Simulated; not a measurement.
# Y3GaC: one candidate structure, part 2 of 3

Where does Y3GaC go from the start given, structure listed in a database for this formula (Pm-3m, No. 221)?

DFT PBEsol, scalar-relativistic, plane waves, PAW.

## Step 3: Full relaxation

input.yaml

```yaml
crystal:
  lattice:
    - [4.8542862667, 0.0, 0.0]
    - [0.0, 4.8542862667, 0.0]
    - [0.0, 0.0, 4.8542862667]
  atoms:
    - { symbol: "Y", position: [0.5, 0.0, 0.5] }
    - { symbol: "Y", position: [0.5, 0.5, 0.0] }
    - { symbol: "Y", position: [0.0, 0.5, 0.5] }
    - { symbol: Ga, position: [0.0, 0.0, 0.0] }
    - { symbol: C, position: [0.5, 0.5, 0.5] }
basis:
  ecutwfc: 420
kpoints:
  mp_grid: { grid: [8, 8, 8] }
hamiltonian:
  xc: pbesol
scf:
  occupations: { method: gaussian, width: 0.1 }
output:
  forces: true
  stress: true
  eigenvalues: true
relax:
  adjacent_minimum: "off"
  f_tol: 0.01
  max_steps: 80
  cell: { stress_tol: 0.05 }
```

Run with:

```sh
$ dft run input.yaml --threads 1 --pin off --max-ram 2560MiB --backend cpu --events-out ev --progress --plain --runs-dir out
```

Standard output:

```text
Warning: RAYON_NUM_THREADS=1 ignored (pool sized by the plan → 1); use --threads N
Engine: dft, aarch64-unknown-linux-gnu
Pseudopotentials: kind: paw
Pseudopotential: Y, paw, valence charge 11, recommended cutoff 420 eV (normal), Y.paw
Pseudopotential: Ga, paw, valence charge 13, recommended cutoff 420 eV (normal), Ga.paw
Pseudopotential: C, paw, valence charge 4, recommended cutoff 420 eV (normal), C.paw
Functional definition: PBEsol
  exchange = pbesol_x
  correlation = pbesol_c
Crystal: 5 atoms, lattice volume = 114.387 Å³
Basis set: ecut = 420 eV, 2205 PW (Γ), exchange–correlation on 72×72×72 points (8 copies of the dense FFT grid, shifted against one another)
Bands: 30, of which v1, the nominal top of the filled ones, is band 25 counted from 1 (24 counted from 0)
Symmetry: 48 space group operations
Space group: Pm-3m (ITA 221), of the structure as read, at distance tolerance 4.9e-5 Å
k-points: 35 of 512
Non-local potential: Y, projectors of the file, l = 0: 3, l = 1: 2, l = 2: 2, l = 3: 1
Non-local potential: Ga, projectors of the file, l = 0: 2, l = 1: 2, l = 2: 3, l = 3: 1
Non-local potential: C, projectors of the file, l = 0: 2, l = 1: 2, l = 2: 1
PAW form: soft (Blöchl's): semilocal exchange-correlation on the pseudo side does not see the compensation charge
PAW frozen core: Y, regenerated for the run's functional, and the local potential with it (the file was generated under x = pbe(κ = 0.804, μ = 0.2195149727645171), c = pbe(β = 0.06672455060314922))
PAW frozen core: Ga, regenerated for the run's functional, and the local potential with it (the file was generated under x = pbe(κ = 0.804, μ = 0.2195149727645171), c = pbe(β = 0.06672455060314922))
PAW frozen core: C, regenerated for the run's functional, and the local potential with it (the file was generated under x = pbe(κ = 0.804, μ = 0.2195149727645171), c = pbe(β = 0.06672455060314922))
PAW one-centre angular grid: Y, 590 points (default); XC on 64 Gauss nodes
PAW one-centre angular grid: Ga, 590 points (default); XC on 64 Gauss nodes
PAW one-centre angular grid: C, 110 points (default); XC on 64 Gauss nodes
Initial density: superposition of atomic densities (neutral atoms: chi_scale 0, normalization atom), corrected by the library's trained network
Initial wavefunctions: pseudopotential atomic-orbital guess
Functional: x = pbesol(κ = 0.804, μ = 0.12345679012345678), c = pbesol(β = 0.046)
SCF iter   1: F=—  HF=-15377.703462 eV  |F-HF|=—  |Δ(HF+E_count)|=         —  Δρ=6.41e-3  dr2=1.30e-1  ethr=1.77e-3  ⟨swp⟩=5.6  Hψ=4252  notcnv=0
preconditioner: auto → Kerker (q_TF=auto, 2.377 Å⁻¹)  [metal: Δε(μ)=0.022 eV  Ē_g=14.893 eV  σ=0.100 eV  W_gap=0.12  n_scr=26 (ndim 8)  ℏωp=23.0 eV  f_vac=0.000  D(μ)=0.84/eV (n_scr^D=0)]
SCF iter   2: F=—  HF=-15377.681276 eV  |F-HF|=—  |Δ(HF+E_count)|=   2.22e-2  Δρ=2.51e-3  dr2=2.46e-2  ethr=2.60e-4  ⟨swp⟩=2.0  Hψ=1523  notcnv=0
SCF iter   3: F=—  HF=-15377.676053 eV  |F-HF|=—  |Δ(HF+E_count)|=   5.22e-3  Δρ=1.25e-3  dr2=7.16e-3  ethr=4.92e-5  ⟨swp⟩=2.0  Hψ=1209  notcnv=0
SCF iter   4: F=—  HF=-15377.674051 eV  |F-HF|=—  |Δ(HF+E_count)|=   2.00e-3  Δρ=4.02e-4  dr2=2.92e-4  ethr=1.43e-5  ⟨swp⟩=2.0  Hψ=1275  notcnv=0
SCF iter   5: F=—  HF=-15377.673955 eV  |F-HF|=—  |Δ(HF+E_count)|=   9.60e-5  Δρ=2.78e-4  dr2=8.31e-5  ethr=5.83e-7  ⟨swp⟩=2.0  Hψ=1345  notcnv=0
SCF iter   6: F=—  HF=-15377.673922 eV  |F-HF|=—  |Δ(HF+E_count)|=   3.29e-5  Δρ=7.31e-5  dr2=8.19e-6  ethr=1.66e-7  ⟨swp⟩=2.4  Hψ=1542  notcnv=0  defer=9
SCF iter   7: F=—  HF=-15377.673919 eV  |F-HF|=—  |Δ(HF+E_count)|=   2.54e-6  Δρ=1.29e-5  dr2=2.93e-7  ethr=1.64e-8  ⟨swp⟩=2.1  Hψ=1477  notcnv=0  defer=9
SCF iter   8: F=-15377.673919 eV  HF=-15377.673919 eV  |F-HF|=3.65e-9  |Δ(HF+E_count)|=   1.84e-8  Δρ=3.10e-6  dr2=1.17e-8  ethr=2.00e-10  ⟨swp⟩=7.4  Hψ=3898  notcnv=0
SCF 1 converged in 8 iterations: F = -15377.673919 eV  dr2 = 1.17e-8
relax step   1: F+E_penalty+E_count = -15377.67391921 eV  Δ(F+E_penalty+E_count) = +0.000e0 eV  max|allowed force component| = 2.025e-29 eV/Å  Δτ_max = 0.0000 Å  P = -2.363 GPa  Ω = 114.387 Å³  (8 SCF iters, dr2 threshold 1.00e-7 eV, accepted)
Crystal: 5 atoms, lattice volume = 107.853 Å³
Basis set: ecut = 420 eV, 2103 PW (Γ), exchange–correlation on 72×72×72 points (8 copies of the dense FFT grid, shifted against one another)
Initial density: handed on by an earlier stage of this run
Initial wavefunctions: those handed on with the density
iter 1 solved again at ethr=2.66e-4 eV; its pass at ethr=3.10e-3 eV (dr2=1.33e-1 eV) is discarded
SCF iter   1: F=—  HF=-15377.703209 eV  |F-HF|=—  |Δ(HF+E_count)|=         —  Δρ=7.57e-3  dr2=1.35e-1  ethr=2.66e-4  ⟨swp⟩=1.0  Hψ=5369  notcnv=0
preconditioner: auto → Kerker (q_TF=auto, 2.400 Å⁻¹)  [metal: Δε(μ)=0.118 eV  Ē_g=14.844 eV  σ=0.100 eV  W_gap=0.49  n_scr=26 (ndim 8)  ℏωp=23.7 eV  f_vac=0.000  D(μ)=1.21/eV (n_scr^D=6)]
SCF iter   2: F=—  HF=-15377.679096 eV  |F-HF|=—  |Δ(HF+E_count)|=   2.41e-2  Δρ=1.61e-3  dr2=1.08e-2  ethr=2.66e-4  ⟨swp⟩=2.0  Hψ=1321  notcnv=0
SCF iter   3: F=—  HF=-15377.676965 eV  |F-HF|=—  |Δ(HF+E_count)|=   2.13e-3  Δρ=1.03e-3  dr2=3.56e-3  ethr=2.17e-5  ⟨swp⟩=1.7  Hψ=1167  notcnv=0
SCF iter   4: F=—  HF=-15377.676145 eV  |F-HF|=—  |Δ(HF+E_count)|=   8.20e-4  Δρ=5.38e-4  dr2=3.26e-4  ethr=7.12e-6  ⟨swp⟩=2.0  Hψ=1503  notcnv=0
SCF iter   5: F=—  HF=-15377.675892 eV  |F-HF|=—  |Δ(HF+E_count)|=   2.53e-4  Δρ=1.60e-4  dr2=4.72e-5  ethr=6.51e-7  ⟨swp⟩=2.0  Hψ=1379  notcnv=0
SCF iter   6: F=—  HF=-15377.675882 eV  |F-HF|=—  |Δ(HF+E_count)|=   1.01e-5  Δρ=3.79e-5  dr2=2.06e-6  ethr=9.43e-8  ⟨swp⟩=2.0  Hψ=1279  notcnv=0
SCF iter   7: F=-15377.675882 eV  HF=-15377.675882 eV  |F-HF|=4.25e-8  |Δ(HF+E_count)|=   2.65e-7  Δρ=1.07e-5  dr2=1.20e-7  ethr=1.00e-9  ⟨swp⟩=5.7  Hψ=4207  notcnv=0
SCF 2 converged in 7 iterations: F = -15377.675882 eV  dr2 = 1.20e-7
relax step   2: F+E_penalty+E_count = -15377.67588240 eV  Δ(F+E_penalty+E_count) = -1.963e-3 eV  max|allowed force component| = 1.841e-29 eV/Å  Δτ_max = 0.0000 Å  P = +2.590 GPa  Ω = 107.853 Å³  energy of the carried Pulay correction = +2.044e-3 eV  (7 SCF iters, dr2 threshold 5.00e-7 eV, rejected (line search))
Crystal: 5 atoms, lattice volume = 111.173 Å³
Basis set: ecut = 420 eV, 2109 PW (Γ), exchange–correlation on 72×72×72 points (8 copies of the dense FFT grid, shifted against one another)
iter 1 solved again at ethr=7.92e-5 eV; its pass at ethr=3.10e-3 eV (dr2=3.96e-2 eV) is discarded
SCF iter   1: F=—  HF=-15377.708002 eV  |F-HF|=—  |Δ(HF+E_count)|=         —  Δρ=4.05e-3  dr2=4.01e-2  ethr=7.92e-5  ⟨swp⟩=1.0  Hψ=5265  notcnv=0
preconditioner: auto → Kerker (q_TF=auto, 2.388 Å⁻¹)  [metal: Δε(μ)=0.018 eV  Ē_g=14.902 eV  σ=0.100 eV  W_gap=0.10  n_scr=26 (ndim 8)  ℏωp=23.4 eV  f_vac=0.000  D(μ)=0.94/eV (n_scr^D=0)]
SCF iter   2: F=—  HF=-15377.700977 eV  |F-HF|=—  |Δ(HF+E_count)|=   7.03e-3  Δρ=8.36e-4  dr2=3.00e-3  ethr=7.92e-5  ⟨swp⟩=2.0  Hψ=1276  notcnv=0
SCF iter   3: F=—  HF=-15377.700393 eV  |F-HF|=—  |Δ(HF+E_count)|=   5.84e-4  Δρ=5.51e-4  dr2=1.08e-3  ethr=5.99e-6  ⟨swp⟩=1.8  Hψ=1101  notcnv=0
SCF iter   4: F=—  HF=-15377.700151 eV  |F-HF|=—  |Δ(HF+E_count)|=   2.42e-4  Δρ=3.15e-4  dr2=1.11e-4  ethr=2.17e-6  ⟨swp⟩=2.0  Hψ=1509  notcnv=0
SCF iter   5: F=—  HF=-15377.700064 eV  |F-HF|=—  |Δ(HF+E_count)|=   8.76e-5  Δρ=9.14e-5  dr2=1.67e-5  ethr=2.23e-7  ⟨swp⟩=2.0  Hψ=1373  notcnv=0
SCF iter   6: F=—  HF=-15377.700066 eV  |F-HF|=—  |Δ(HF+E_count)|=   2.22e-6  Δρ=2.46e-5  dr2=6.72e-7  ethr=3.35e-8  ⟨swp⟩=2.0  Hψ=1293  notcnv=0
SCF iter   7: F=—  HF=-15377.700064 eV  |F-HF|=—  |Δ(HF+E_count)|=   1.80e-6  Δρ=6.08e-6  dr2=4.47e-8  ethr=1.34e-9  ⟨swp⟩=2.1  Hψ=1506  notcnv=0
SCF iter   8: F=—  HF=-15377.700064 eV  |F-HF|=—  |Δ(HF+E_count)|=   6.25e-9  Δρ=1.97e-6  dr2=3.62e-9  ethr=8.94e-11  ⟨swp⟩=2.0  Hψ=1508  notcnv=0
SCF iter   9: F=—  HF=-15377.700064 eV  |F-HF|=—  |Δ(HF+E_count)|=  9.93e-10  Δρ=3.26e-7  dr2=1.59e-10  ethr=7.23e-12  ⟨swp⟩=2.1  Hψ=1459  notcnv=0
SCF iter  10: F=-15377.700064 eV  HF=-15377.700064 eV  |F-HF|=7.28e-12  |Δ(HF+E_count)|=  7.28e-12  Δρ=6.58e-8  dr2=4.75e-12  ethr=1.00e-12  ⟨swp⟩=4.0  Hψ=3307  notcnv=0
SCF 3 converged in 10 iterations: F = -15377.700064 eV  dr2 = 4.75e-12
relax step   3: F+E_penalty+E_count = -15377.70006426 eV  Δ(F+E_penalty+E_count) = -2.615e-2 eV  max|allowed force component| = 3.589e-30 eV/Å  Δτ_max = 0.0000 Å  P = -0.094 GPa  Ω = 111.173 Å³  energy of the carried Pulay correction = +9.903e-4 eV  (10 SCF iters, accepted)
Crystal: 5 atoms, lattice volume = 111.044 Å³
iter 1 solved again at ethr=1.14e-7 eV; its pass at ethr=3.10e-3 eV (dr2=5.72e-5 eV) is discarded
SCF iter   1: F=—  HF=-15377.700151 eV  |F-HF|=—  |Δ(HF+E_count)|=         —  Δρ=1.51e-4  dr2=5.57e-5  ethr=1.14e-7  ⟨swp⟩=1.8  Hψ=4873  notcnv=0
preconditioner: auto → Kerker (q_TF=auto, 2.389 Å⁻¹)  [metal: Δε(μ)=0.014 eV  Ē_g=14.879 eV  σ=0.100 eV  W_gap=0.08  n_scr=26 (ndim 8)  ℏωp=23.4 eV  f_vac=0.000  D(μ)=0.93/eV (n_scr^D=0)]
SCF iter   2: F=—  HF=-15377.700143 eV  |F-HF|=—  |Δ(HF+E_count)|=   7.52e-6  Δρ=3.20e-5  dr2=4.45e-6  ethr=1.11e-7  ⟨swp⟩=2.0  Hψ=1275  notcnv=0
SCF iter   3: F=—  HF=-15377.700142 eV  |F-HF|=—  |Δ(HF+E_count)|=   1.70e-6  Δρ=2.07e-5  dr2=1.52e-6  ethr=8.89e-9  ⟨swp⟩=1.8  Hψ=1109  notcnv=0
SCF iter   4: F=—  HF=-15377.700141 eV  |F-HF|=—  |Δ(HF+E_count)|=   3.50e-7  Δρ=1.12e-5  dr2=1.44e-7  ethr=3.04e-9  ⟨swp⟩=2.0  Hψ=1509  notcnv=0
SCF iter   5: F=-15377.700141 eV  HF=-15377.700141 eV  |F-HF|=9.15e-9  |Δ(HF+E_count)|=   1.07e-7  Δρ=3.37e-6  dr2=2.19e-8  ethr=4.42e-11  ⟨swp⟩=4.0  Hψ=3403  notcnv=0
SCF 4 converged in 5 iterations: F = -15377.700141 eV  dr2 = 2.19e-8
relax step   4: F+E_penalty+E_count = -15377.70014108 eV  Δ(F+E_penalty+E_count) = -7.682e-5 eV  max|allowed force component| = 1.236e-29 eV/Å  Δτ_max = 0.0000 Å  P = +0.004 GPa  Ω = 111.044 Å³  energy of the carried Pulay correction = +1.031e-3 eV  (5 SCF iters, dr2 threshold 2.21e-8 eV, accepted)
Initial wavefunctions: pseudopotential atomic-orbital guess (no wavefunctions were taken with the density)
iter 1 solved again at ethr=9.23e-8 eV; its pass at ethr=3.10e-3 eV (dr2=4.61e-5 eV) is discarded
SCF iter   1: F=—  HF=-15377.699198 eV  |F-HF|=—  |Δ(HF+E_count)|=         —  Δρ=4.62e-5  dr2=4.96e-7  ethr=9.23e-8  ⟨swp⟩=3.2  Hψ=7055  notcnv=0
preconditioner: auto → Kerker (q_TF=auto, 2.389 Å⁻¹)  [metal: Δε(μ)=0.015 eV  Ē_g=14.880 eV  σ=0.100 eV  W_gap=0.08  n_scr=26 (ndim 8)  ℏωp=23.4 eV  f_vac=0.000  D(μ)=0.93/eV (n_scr^D=0)]
SCF iter   2: F=—  HF=-15377.699202 eV  |F-HF|=—  |Δ(HF+E_count)|=   3.32e-6  Δρ=2.71e-5  dr2=1.97e-7  ethr=9.92e-10  ⟨swp⟩=2.0  Hψ=1480  notcnv=0
SCF iter   3: F=—  HF=-15377.699202 eV  |F-HF|=—  |Δ(HF+E_count)|=   1.21e-7  Δρ=9.85e-6  dr2=2.53e-8  ethr=3.94e-10  ⟨swp⟩=2.0  Hψ=1295  notcnv=0
SCF iter   4: F=—  HF=-15377.699202 eV  |F-HF|=—  |Δ(HF+E_count)|=   1.02e-8  Δρ=1.69e-6  dr2=3.39e-9  ethr=5.07e-11  ⟨swp⟩=2.0  Hψ=1440  notcnv=0
SCF iter   5: F=—  HF=-15377.699202 eV  |F-HF|=—  |Δ(HF+E_count)|=  9.99e-10  Δρ=5.81e-7  dr2=6.33e-10  ethr=6.78e-12  ⟨swp⟩=2.0  Hψ=1503  notcnv=0
SCF iter   6: F=—  HF=-15377.699202 eV  |F-HF|=—  |Δ(HF+E_count)|=  1.38e-10  Δρ=1.90e-7  dr2=5.78e-11  ethr=1.27e-12  ⟨swp⟩=2.0  Hψ=1509  notcnv=0
SCF iter   7: F=-15377.699202 eV  HF=-15377.699202 eV  |F-HF|=3.64e-12  |Δ(HF+E_count)|=  9.09e-12  Δρ=5.29e-8  dr2=2.79e-12  ethr=1.00e-12  ⟨swp⟩=4.0  Hψ=3173  notcnv=0
SCF 5 converged in 7 iterations: F = -15377.699202 eV  dr2 = 2.79e-12
relax step   5: F+E_penalty+E_count = -15377.69920175 eV  Δ(F+E_penalty+E_count) = +9.393e-4 eV  max|allowed force component| = 1.004e-29 eV/Å  Δτ_max = 0.0000 Å  P = -0.006 GPa  Ω = 111.044 Å³  stress off target by 5.77e-3 GPa  SCF on the basis re-selected at this cell (its energy is not comparable with the rows above)  (7 SCF iters)
basis re-selected at this cell: Δ(F+E_penalty+E_count) = +9.393e-4 eV, ΔP = -0.009 GPa vs the last step (what re-selecting the basis moved, of the pressure what is left beyond the Pulay correction that the steps carried, after the strain that the cell walked since its last selection, with what the two solves' SCF thresholds leave and, on support functions, any second-order correction that the steps lacked; it is no measure of the basis error at this ecutwfc). This SCF's stress stands 5.77e-3 GPa from its target on what of the cell is left free (relax.cell.stress_tol is 5.00e-2 GPa) and its largest allowed force component is 1.00e-29 eV/Å (relax.f_tol is 1.00e-2 eV/Å): within both
SCF converged after 7 iterations
Free energy (F): -15377.699202 eV
Harris-Foulkes:  -15377.699202 eV  (|F-HF|=3.64e-12)
Internal energy: -15377.694554 eV  (E = F + TS)
E sigma→0 (E₀):  -15377.696878 eV
Entropy (-TS):   -0.004648 eV (-0.930 meV/atom)
Fermi energy:    9.996669 eV
--- Per-component energies (eV) ---
  E_band       = -323.918518
  E_kinetic    = 1122.266004
  E_local      = -3713.314556  (includes V_loc(G=0)·N_el)
  E_nonlocal   = 605.065061
  E_hartree    = 1478.283457
  E_xc         = -633.746803
  E_vxc        = -715.078163  (∫ρ·V_xc dr)
  E_paw        = -10363.524737  (= ΣΔE_a)
  E_vpaw       = -579.423624  (= ΣTr[D̂ρ^β])
  E_aug_tail   = -0.000122  (compensation charges beyond the density's cutoff)
  E_ewald      = -3874.053254
  E_core_change = 1.330397  (= ΣΔE_core)
  E_smearing   = -0.004648  (= −TS)
  E_closure    = 0.000000  (closes the sum)
  Σ components = -15377.699202   (vs F -15377.699202, Δ=0.00e0)
--- Forces (eV/Å), atoms counted from 1 ---
  atom   1  Y      0.00000000    -0.00000000     0.00000000
  atom   2  Y      0.00000000    -0.00000000    -0.00000000
  atom   3  Y      0.00000000     0.00000000    -0.00000000
  atom   4  Ga     0.00000000     0.00000000    -0.00000000
  atom   5  C      0.00000000    -0.00000000    -0.00000000
  max |Σ_I F_I| component: 2.34e-29 eV/Å
--- Stress (GPa, compression-positive) ---
       -0.005772      -0.000000       0.000000
       -0.000000      -0.005772      -0.000000
        0.000000      -0.000000      -0.005772
  P = ⅓ Tr σ = -0.0058 GPa (-0.058 kbar)
--- Band table (eV; the first three rows and the last of 35) ---
  k-point 0: bands = ["-31.8456", "-31.7101", "-31.7101", "-12.2152", "-12.2152", "-12.2152", "-11.8257", "-11.8257", "-11.8257", "-11.5426", "-11.5426", "-11.5426", "-3.5312", "-3.5312", "-3.5312", "-3.5271", "-3.5271", "0.1553", "3.9486", "9.6069", "9.6069", "9.8198", "9.8198", "9.8198", "9.9580", "9.9580", "9.9580", "11.9609", "11.9609", "11.9609"]
  k-point 1: bands = ["-31.8411", "-31.7146", "-31.7100", "-12.2011", "-12.2011", "-12.1959", "-11.8306", "-11.8306", "-11.8280", "-11.5745", "-11.5533", "-11.5533", "-3.5312", "-3.5306", "-3.5306", "-3.5265", "-3.5263", "0.2583", "4.0373", "9.0834", "9.6453", "9.6453", "9.7489", "9.8261", "9.9945", "9.9945", "10.0091", "11.4450", "12.1007", "12.1007"]
  k-point 2: bands = ["-31.8284", "-31.7273", "-31.7099", "-12.1627", "-12.1627", "-12.1389", "-11.8464", "-11.8464", "-11.8335", "-11.6613", "-11.5793", "-11.5793", "-3.5311", "-3.5290", "-3.5290", "-3.5252", "-3.5242", "0.5256", "4.2755", "8.2889", "9.1185", "9.4246", "9.4246", "9.8969", "9.8969", "10.1466", "10.1494", "11.3863", "12.5142", "12.5142"]
  k-point 34: bands = ["-31.7543", "-31.7543", "-31.7543", "-12.5701", "-12.1705", "-12.1705", "-12.1705", "-11.6181", "-11.6181", "-11.6181", "-11.4773", "-11.4773", "-3.5326", "-3.5326", "-3.5326", "-3.5190", "-3.5190", "2.6119", "4.8620", "6.5527", "6.5527", "6.5527", "9.8351", "9.8351", "9.8351", "11.6123", "11.6123", "11.6123", "12.2234", "12.2234"]
--- Relaxed structure (4 steps of the walk, 3 accepted, 1 SCFs on fresh bases) ---
  F+E_penalty+E_count = -15377.69920175 eV   max|allowed force component| = 1.004e-29 eV/Å   (the final SCF, on the basis selected at the relaxed cell)
  cell:  # Å, volume = 111.0441 Å³
    - [4.806532231676039, -1.0592614694129797e-33, -2.5679065925163143e-34]
    - [-5.7777898331617076e-34, 4.806532231676039, 3.209883240645393e-35]
    - [0.0, 3.209883240645393e-35, 4.806532231676039]
  atoms:
    - { symbol: Y, position: [0.5, 5.4704811703812014e-48, 0.5] }
    - { symbol: Y, position: [0.5, 0.5, 3.7632527118098115e-48] }
    - { symbol: Y, position: [-4.810976478165952e-48, 0.5, 0.5] }
    - { symbol: Ga, position: [-1.6463347782299987e-47, 2.1592286715762664e-48, -6.259584852849642e-65] }
    - { symbol: C, position: [0.5, 0.5, 0.5] }
```

Wall time 47 s (1 thread of Arm Neoverse V1, shared host); peak memory 0.43 GiB.

Relaxation path:

```csv
step,energy from step 1 (eV/cell),largest force component (eV/Å),pressure (GPa),volume (Å³)
1,0.0000,0.0000,-2.36,114.39
2,-0.0020,0.0000,2.59,107.85
3,-0.0261,0.0000,-0.09,111.17
4,-0.0262,0.0000,0.00,111.04
5,-0.0253,0.0000,-0.01,111.04
```

Step 1 is the start. Step 5 repeats the geometry before it on a plane-wave basis chosen anew for that cell, so its energy need not be comparable with the rows above. Step 2 was tried and not accepted. The walk judges its steps with a correction for the finite basis (Pulay term) that this column leaves out, so accepted steps can climb here and lower ones be refused.

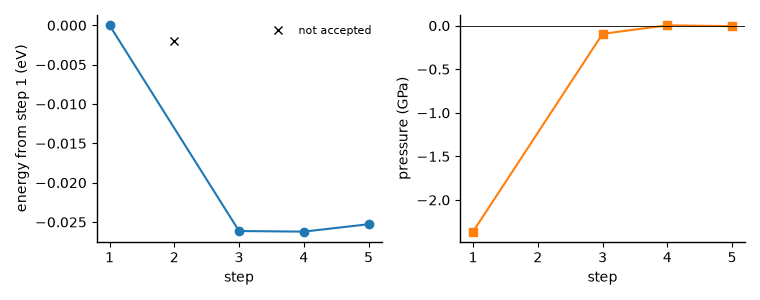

Energy and pressure along the relaxation.

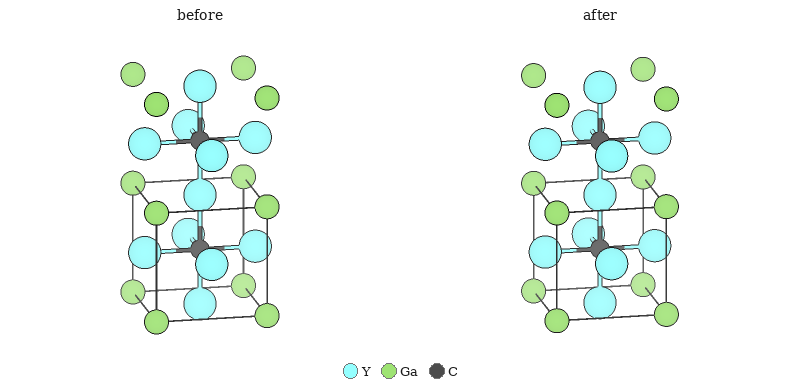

The structure before (left) and after (right) the relaxation, drawn at the same scale. The change is too small to see at this scale.

|  | before | after | change |
| --- | --- | --- | --- |
| a (Å) | 4.854 | 4.807 | -1.0 % |
| b (Å) | 4.854 | 4.807 | -1.0 % |
| c (Å) | 4.854 | 4.807 | -1.0 % |
| volume (Å³/atom) | 22.88 | 22.21 | -2.9 % |
| shortest distance (Å) | 2.427 | 2.403 | -1.0 % |
| space group (0.01 Å) | Pm-3m | Pm-3m | same |

Forces and stress were held to the start's 48 operations: a distortion of lower symmetry was not tested.

[end of part 2 of 3]
